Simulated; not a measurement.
# HSCl (triplet): one geometry, many settings at distance Cl1–H2 along a hydrogen transfer = 1.496 Å

What do other methods and options give for HSCl (triplet) at this geometry, and how long do they take?

Program: an electronic-structure code, Gaussian basis. Level of theory: the settings change from run to run. These are calculated values, not measurements.

10 further runs of the same task are left out: 1 for a mislabelled method, 9 that didn't finish.

## (1) What is computed

The geometry derives from fragments relaxed apart (PBE0/def2-TZVP) and kept rigid, so it is no stationary point. A hydrogen atom is moved between rigid fragments.

3 atoms, charge 0, spin multiplicity 3.

Atoms are counted from 1 here; the program's logs count them from 0.

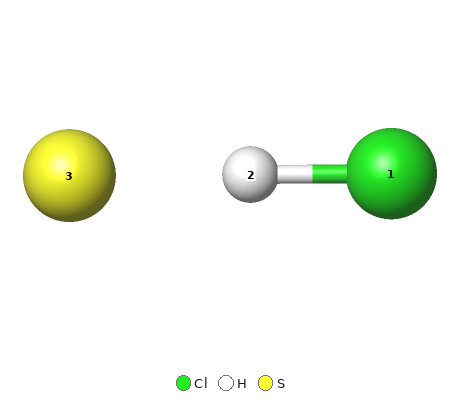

The geometry (chlorine green, hydrogen white, sulfur yellow); atoms are numbered from 1 in the order of the file.

## (2) NEVPT2(12,7)/cc-pVDZ

in.yaml

```yaml
crystal:
  periodic: [false, false, false]
  atoms:
    - {symbol: Cl, position_ang: [0.000000, 0.000000, -1.638667]}
    - {symbol: H, position_ang: [0.000000, 0.000000, -0.142667]}
    - {symbol: S, position_ang: [0.000000, 0.000000, 1.781333]}
basis:
  gaussian: {orbitals: cc-pVDZ}
magnetization: {spin_polarized: false, initial_magnetization: 2}
correlation: {method: sc_nevpt2, electrons: outside_noble_gas, active_space: {window: {electrons: 12, orbitals: 7}}}
```

Started as:

```
> dft run in.yaml --threads 1 --pin off --events-out ev --progress --plain --max-ram 2393MiB
```

The program printed:

```text
Functional definition: HF
  name "HF"
  cite "Fock, Z. Phys. 61, 126 (1930) doi:10.1007/BF01340294"
  parent pbe
  exchange = exact_x
  correlation = 0
432 factors; integrals over basis functions are off by at most 1.6e-3 eV
mean field evaluation 1: about -23334.1452 eV, gradient 1.6e1 eV
mean field evaluation 2: about -23334.1569 eV, gradient 1.6e1 eV
mean field evaluation 4: about -23335.3372 eV, gradient 1.5e0 eV
mean field evaluation 8: about -23335.3633 eV, gradient 2.0e-1 eV
mean field evaluation 16: about -23317.0502 eV, gradient 4.2e1 eV
mean field evaluation 32: about -23335.0195 eV, gradient 2.7e-6 eV
mean field evaluation 64: about -23335.0195 eV, gradient 1.3e-6 eV
mean field evaluation 96: about -23318.7675 eV, gradient 2.5e1 eV
mean field evaluation 128: about -23335.0195 eV, gradient 1.2e-6 eV
mean field evaluation 160: about -23334.1019 eV, gradient 1.2e1 eV
mean field -23335.36382675 eV, -857.5588033555 hartree, gradient 1.8e-6 eV, S^2 2.000000; 14 other end points of the search recorded, 0 dependent functions left out
reference -23335.36382675 eV, -857.5588033555 hartree; 18, 16 occupied and 23, 25 virtual orbitals, 432 factors
state -23335.36383122 eV, -857.5588035196 hartree
state -23335.36383122 eV, -857.5588035196 hartree; corrected -23341.33067498 eV, -857.7780809834 hartree
WARN: 5 active orbitals are nearly empty or full. The corrections depend on them more than the energy does, and are more stable in an active space without them
Total energy: -23341.33067498 eV, -857.7780809834 hartree
```

Run time: 2.7 s. Hardware: 1 thread of Intel Xeon Platinum 8375C at 2.90GHz, shared host.

From the report: 8 determinants; active occupations 2.00, 2.00, 2.00, 2.00, 2.00, 1.00, 1.00. The report marks this result as in doubt.

## (3) MP2 on ROHF/cc-pVDZ

in.yaml

```yaml
crystal:
  periodic: [false, false, false]
  atoms:
    - {symbol: Cl, position_ang: [0.000000, 0.000000, -1.638667]}
    - {symbol: H, position_ang: [0.000000, 0.000000, -0.142667]}
    - {symbol: S, position_ang: [0.000000, 0.000000, 1.781333]}
basis:
  gaussian: {orbitals: cc-pVDZ, fitting: {mean_field: def2-universal-jkfit}}
magnetization: {spin_polarized: false, initial_magnetization: 2}
correlation: {method: mp2, electrons: outside_noble_gas}
output: {forces: true}
```

Same command.

The program printed:

```text
Functional definition: HF
  name "HF"
  cite "Fock, Z. Phys. 61, 126 (1930) doi:10.1007/BF01340294"
  parent pbe
  exchange = exact_x
  correlation = 0
274 factors; integrals over basis functions are off by at most 2.3e-1 eV
mean field evaluation 1: about -23334.1526 eV, gradient 1.6e1 eV
mean field evaluation 2: about -23335.2133 eV, gradient 6.6e0 eV
mean field evaluation 4: about -23335.3533 eV, gradient 7.3e-1 eV
mean field evaluation 8: about -23317.0495 eV, gradient 4.2e1 eV
mean field evaluation 16: about -23335.0187 eV, gradient 8.1e-7 eV
mean field evaluation 32: about -23335.0186 eV, gradient 6.8e-2 eV
mean field evaluation 64: about -23334.9437 eV, gradient 2.4e0 eV
mean field -23335.36316264 eV, -857.5587789497 hartree, gradient 2.2e-6 eV, S^2 2.000000; 12 other end points of the search recorded, 0 dependent functions left out
mean field evaluation 96: about -23335.3380 eV, gradient 4.6e0 eV
mean field evaluation 128: about -23332.4220 eV, gradient 2.4e-4 eV
10 core orbitals not correlated: weight in the atoms' cores, before any rotation towards them, 1.000 or more for the frozen orbitals, at most 0.000 for the correlated occupied ones
reference -23335.36316264 eV, -857.5587789497 hartree; 8, 6 occupied and 23, 25 virtual orbitals, 274 factors
second order -6.54596664 eV of doubles, -0.08639986 eV of singles
the calculation of the forces begins
Total energy: -23341.99552914 eV, -857.8025139230 hartree
Atom 0 at     0.000000     0.000000    -1.638667 Å, force    -0.000000    -0.000000     2.758561 eV/Å
Atom 1 at     0.000000     0.000000    -0.142667 Å, force     0.000000     0.000000    -3.176029 eV/Å
Atom 2 at     0.000000     0.000000     1.781333 Å, force     0.000000    -0.000000     0.417468 eV/Å
Dipole moment:    -0.000000     0.000000     0.800941 e Å
```

It took 4.5 s on 1 thread of Intel Xeon Platinum 8375C at 2.90GHz, shared host.

## (4) CCSD(T) on ROHF/cc-pVDZ

in.yaml

```yaml
crystal:
  periodic: [false, false, false]
  atoms:
    - {symbol: Cl, position_ang: [0.000000, 0.000000, -1.638667]}
    - {symbol: H, position_ang: [0.000000, 0.000000, -0.142667]}
    - {symbol: S, position_ang: [0.000000, 0.000000, 1.781333]}
basis:
  gaussian: {orbitals: cc-pVDZ, point_charges: [{charge: 1.00, position_ang: [4.996, -0.792, 0.853]}]}
magnetization: {spin_polarized: false, initial_magnetization: 2}
correlation: {method: ccsd_t, electrons: valence, diis_vectors: 1}
```

Launched as before.

The program printed:

```text
Functional definition: HF
  name "HF"
  cite "Fock, Z. Phys. 61, 126 (1930) doi:10.1007/BF01340294"
  parent pbe
  exchange = exact_x
  correlation = 0
432 factors; integrals over basis functions are off by at most 1.6e-3 eV
mean field evaluation 1: about -23334.0658 eV, gradient 1.6e1 eV
mean field evaluation 2: about -23334.0779 eV, gradient 1.6e1 eV
mean field evaluation 4: about -23335.2475 eV, gradient 1.6e0 eV
mean field evaluation 8: about -23335.2754 eV, gradient 2.1e-1 eV
mean field evaluation 16: about -23334.0659 eV, gradient 1.6e1 eV
mean field evaluation 32: about -23335.2334 eV, gradient 4.6e-1 eV
mean field evaluation 64: about -23334.9625 eV, gradient 8.0e-2 eV
mean field evaluation 96: about -23335.2749 eV, gradient 4.6e-1 eV
mean field evaluation 128: about -23323.1740 eV, gradient 9.6e0 eV
mean field evaluation 160: about -23328.1430 eV, gradient 2.5e1 eV
mean field evaluation 192: about -23332.3618 eV, gradient 1.3e-3 eV
mean field evaluation 224: about -23334.9624 eV, gradient 1.6e-1 eV
mean field evaluation 256: about -23335.0527 eV, gradient 4.9e-3 eV
mean field evaluation 288: about -23323.7487 eV, gradient 6.3e0 eV
mean field evaluation 320: about -23332.3618 eV, gradient 5.4e-3 eV
mean field evaluation 352: about -23332.2235 eV, gradient 5.7e-2 eV
mean field evaluation 384: about -23332.3508 eV, gradient 7.2e-1 eV
mean field evaluation 416: about -23335.2758 eV, gradient 1.8e-2 eV
mean field evaluation 448: about -23335.0529 eV, gradient 3.5e-2 eV
mean field evaluation 480: about -23335.0359 eV, gradient 2.0e-1 eV
mean field -23335.27595876 eV, -857.5555742662 hartree, gradient 1.4e-6 eV, S^2 2.000000; 14 other end points of the search recorded, 0 dependent functions left out
mean field evaluation 512: about -23335.4057 eV, gradient 7.9e-2 eV
mean field evaluation 544: about -23335.3997 eV, gradient 2.5e-1 eV
mean field evaluation 576: about -23335.1299 eV, gradient 5.6e0 eV
determinant -23335.27595876 eV, -857.5555742662 hartree, with singles and doubles -23342.80398791 eV, -857.8322242350 hartree
determinant -23335.05274166 eV, -857.5473711893 hartree, with singles and doubles -23342.67427467 eV, -857.8274573614 hartree
determinant -23334.96291443 eV, -857.5440700993 hartree, with singles and doubles -23342.58761533 eV, -857.8242726892 hartree
determinant -23332.36178225 eV, -857.4484802549 hartree, with singles and doubles -23339.97424120 eV, -857.7282329612 hartree
determinant -23332.22343578 eV, -857.4433961157 hartree, with singles and doubles -23339.84160615 eV, -857.7233587132 hartree
determinant -23332.06975901 eV, -857.4377485989 hartree, with singles and doubles -23340.47513472 eV, -857.7466404587 hartree
determinant -23335.27595876 eV, -857.5555742662 hartree, with singles and doubles -23342.80405104 eV, -857.8322265547 hartree
determinant -23335.05274166 eV, -857.5473711893 hartree, with singles and doubles -23342.67427925 eV, -857.8274575296 hartree
determinant -23334.96291443 eV, -857.5440700993 hartree, with singles and doubles -23342.58765707 eV, -857.8242742232 hartree
mean field evaluation 608: about -23335.2760 eV, gradient 3.2e-2 eV
10 core orbitals not correlated: weight in the atoms' cores, before any rotation towards them, 1.000 or more for the frozen orbitals, at most 0.000 for the correlated occupied ones
reference -23335.27595876 eV, -857.5555742662 hartree; 8, 6 occupied and 23, 25 virtual orbitals, 432 factors
second order -6.55198746 eV of doubles, -0.08580729 eV of singles
cycle   1  -7.52809293 eV  change   -6.5e-7 eV  update   2.0e-6
perturbative correction -0.13166028 eV, -0.0048384259 hartree
Total energy: -23342.93571196 eV, -857.8370650045 hartree
```

Wall time 7.5 s (1 thread of Intel Xeon Platinum 8375C at 2.90GHz, shared host).

From the report: correlation -7.6598 eV; T1 0.013; largest double amplitude 0.06.

## (5) CCSD on UHF/cc-pVDZ

in.yaml

```yaml
crystal:
  periodic: [false, false, false]
  atoms:
    - {symbol: Cl, position_ang: [0.000000, 0.000000, -1.638667]}
    - {symbol: H, position_ang: [0.000000, 0.000000, -0.142667]}
    - {symbol: S, position_ang: [0.000000, 0.000000, 1.781333]}
basis:
  gaussian: {orbitals: cc-pVDZ}
magnetization: {spin_polarized: true, initial_magnetization: 2}
correlation: {method: ccsd, electrons: outside_noble_gas}
```

The command is unchanged.

The program printed:

```text
Functional definition: HF
  name "HF"
  cite "Fock, Z. Phys. 61, 126 (1930) doi:10.1007/BF01340294"
  parent pbe
  exchange = exact_x
  correlation = 0
432 factors; integrals over basis functions are off by at most 1.6e-3 eV
mean field evaluation 1: about -23334.2304 eV, gradient 1.2e1 eV
mean field evaluation 2: about -23334.2446 eV, gradient 1.2e1 eV
mean field evaluation 4: about -23335.4653 eV, gradient 1.3e0 eV
mean field evaluation 8: about -23335.4967 eV, gradient 1.7e-3 eV
mean field evaluation 16: about -23335.4497 eV, gradient 1.3e0 eV
mean field evaluation 32: about -23335.1774 eV, gradient 1.8e-6 eV
mean field evaluation 64: about -23335.1927 eV, gradient 5.9e-1 eV
mean field evaluation 96: about -23335.4713 eV, gradient 1.6e0 eV
mean field evaluation 128: about -23335.1774 eV, gradient 1.4e-6 eV
mean field evaluation 160: about -23323.4724 eV, gradient 2.7e1 eV
mean field evaluation 192: about -23332.4818 eV, gradient 1.8e-1 eV
mean field evaluation 224: about -23332.5022 eV, gradient 5.1e-1 eV
mean field evaluation 256: about -23332.4533 eV, gradient 8.7e-1 eV
mean field evaluation 288: about -23332.5023 eV, gradient 5.1e-1 eV
mean field evaluation 320: about -23332.4222 eV, gradient 2.7e-3 eV
mean field evaluation 352: about -23335.1774 eV, gradient 2.4e-3 eV
mean field evaluation 384: about -23332.4931 eV, gradient 3.5e-1 eV
mean field evaluation 416: about -23332.5096 eV, gradient 8.0e-1 eV
mean field evaluation 448: about -23332.4884 eV, gradient 2.9e-1 eV
mean field evaluation 480: about -23332.4631 eV, gradient 2.8e-1 eV
mean field evaluation 512: about -23332.5163 eV, gradient 4.8e-1 eV
mean field evaluation 544: about -23332.4831 eV, gradient 3.2e-1 eV
mean field evaluation 576: about -23332.4760 eV, gradient 4.0e-1 eV
mean field -23335.49667899 eV, -857.5636855850 hartree, gradient 7.1e-6 eV, S^2 2.011678; 14 other end points of the search recorded, 0 dependent functions left out
determinant -23335.49667899 eV, -857.5636855850 hartree, with singles and doubles -23342.88893984 eV, -857.8353461606 hartree
determinant -23335.17742585 eV, -857.5519532485 hartree, with singles and doubles -23342.63993867 eV, -857.8261955364 hartree
determinant -23332.42219824 eV, -857.4507005016 hartree, with singles and doubles -23339.82323770 eV, -857.7226836851 hartree
determinant -23335.49667899 eV, -857.5636855850 hartree, with singles and doubles -23342.88901746 eV, -857.8353490131 hartree
determinant -23335.17742585 eV, -857.5519532485 hartree, with singles and doubles -23342.63994994 eV, -857.8261959507 hartree
10 core orbitals not correlated: weight in the atoms' cores, before any rotation towards them, 1.000 or more for the frozen orbitals, at most 0.000 for the correlated occupied ones
reference -23335.49667899 eV, -857.5636855850 hartree; 8, 6 occupied and 23, 25 virtual orbitals, 432 factors
second order -6.48092502 eV of doubles, -0.00000000 eV of singles
cycle   1  -7.39233354 eV  change    4.9e-6 eV  update   2.0e-6
Total energy: -23342.88901253 eV, -857.8353488320 hartree
```

Run time: 9 s. Hardware: 1 thread of Intel Xeon Platinum 8375C at 2.90GHz, shared host.

From the report: ⟨S²⟩ of the determinant 2.012 (pure triplet: 2.00); correlation -7.3923 eV; T1 0.009; largest double amplitude 0.06.

(Part 1 of 2 ends here.)
